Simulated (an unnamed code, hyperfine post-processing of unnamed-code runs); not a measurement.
# CaCoSi2O6 (Pyroxene-ideal): isotropic lines and sites in a paramagnetic 29Si spectrum

Calculated values: DFT, PBEsol+U, plane-wave PAW, default files (PAW set soft_2), collinear spin, scalar-relativistic (unnamed code), contact and point-dipole shifts scaled to 298 K with Θ = 0 K (a pure Curie law); spin-only moments, above the ordering temperature.

```xyz
20
Lattice="4.8925 -4.5500 0.0000 4.8925 4.5500 0.0000 -1.6671 0.0000 4.9825" Properties=species:S:1:pos:R:3 pbc="T T T"
Co    4.4757   -3.6981    1.2456
Co    3.6422    3.6981    3.7369
Ca    4.4757    1.9102    1.2456
Ca    3.6422   -1.9102    3.7369
Si    2.4357   -0.8344    1.1677
Si    6.5157   -0.8344    1.3236
Si    5.6821    0.8344    3.8148
Si    1.6022    0.8344    3.6589
O     3.4467   -0.0926    0.0712
O     5.5047   -0.0926    2.4201
O     4.6712    0.0926    4.9113
O     2.6132    0.0926    2.5624
O     2.9940   -2.2790    1.5688
O     5.9574   -2.2790    0.9224
O     5.1239    2.2790    3.4137
O     2.1604    2.2790    4.0601
O     0.8827   -0.7859    0.7375
O     8.0687   -0.7859    1.7537
O     7.2352    0.7859    4.2450
O     0.0492    0.7859    3.2288
```

29Si MAS at 9.4 T (79.6 MHz), 60 kHz, 298 K; contact and dipolar shift alone, no orbital or quadrupolar part; lines under 1.5 % of the strongest are left out. NMR lines, with heights relative to the strongest:

| position (ppm) | intensity |
| --- | --- |
| 5306.1 | 13 |
| 6060.1 | 100 |
| 6814.1 | 10 |
| 7568.1 | 2.6 |

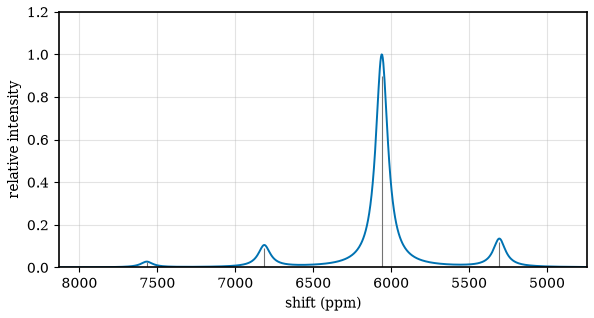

The NMR spectrum, broadened with Lorentzians of width 94 ppm; bars mark the lines.

**Question.** Which lines are isotropic ones rather than spinning sidebands, and which Si atoms give them?

Sidebands are spaced by 754 ppm (the spinning rate over the resonance of 79.6 MHz). An isotropic line need not be the tallest: it is the area-weighted centre of its own family of sidebands, and the one that stays put when the rate is changed. Isotropic shifts: 6060 ppm for atom 5 and the 3 atoms equivalent to it (3 Co through links of 119 to 123° (2) and 146° (1)), reduced anisotropy 926 ppm.

Measured cost: 76 s on 4 threads of Intel Xeon at 2.80GHz (Skylake/Cascade Lake), shared host (unnamed code, SCF and fields at the nuclei, PBEsol+U, spin-polarised, CaCoSi2O6, 20 atoms, k-mesh 4×4×5, cutoff 420 eV).

[Logs are printed without paths, hosts, clocks, repeated set-up lines and the standing remarks that a program may print on its own settings, such as how far it seeks lower states.]

[Hosts, paths, dates, database ids (printed as entryN), source tags and the programs' standing remarks are cut or masked in the printed files.]
